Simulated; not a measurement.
# Li₂SiF₆: crystal structure

Li₂SiF₆ (space group P321, No. 150), with a = 8.216 Å and c = 4.558 Å. This is the relaxed structure, by PBEsol.

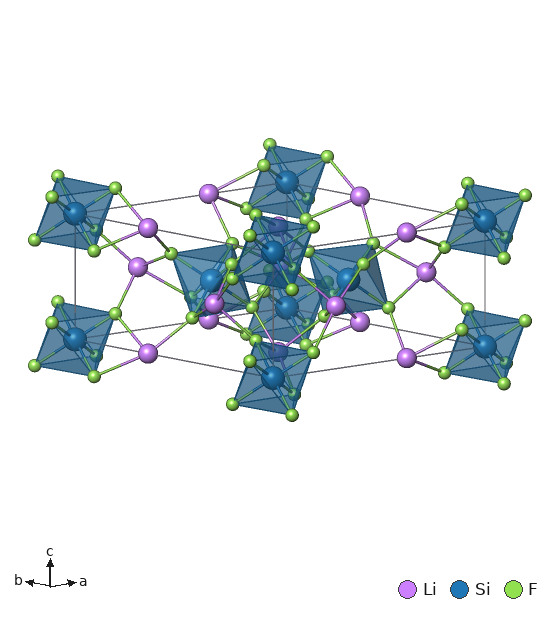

The Si atoms sit inside the shaded polyhedra. The frame is the conventional cell. Atoms beyond the cell are drawn where they complete the neighbours of those inside.

Each Li has six F neighbours, 1.95–2.15 Å away. Around each Si lie six F, at the corners of an octahedron, 1.70 Å away. No two SiF₆ octahedra have an atom in common. Each F is bound to two Li and one Si. The bonds link all atoms into one three-dimensional net.

With 3 formula units in a cell of 266.5 Å³ the density is 2.92 g/cm³. The run says nothing on whether this crystal structure is the stable one.

Cost of the run (cell relaxation, PBEsol, Li2SiF6, 27 atoms, k-mesh 4×4×6, cutoff 420 eV): 96 s of wall time on 4 threads of Arm Neoverse V1, shared host.
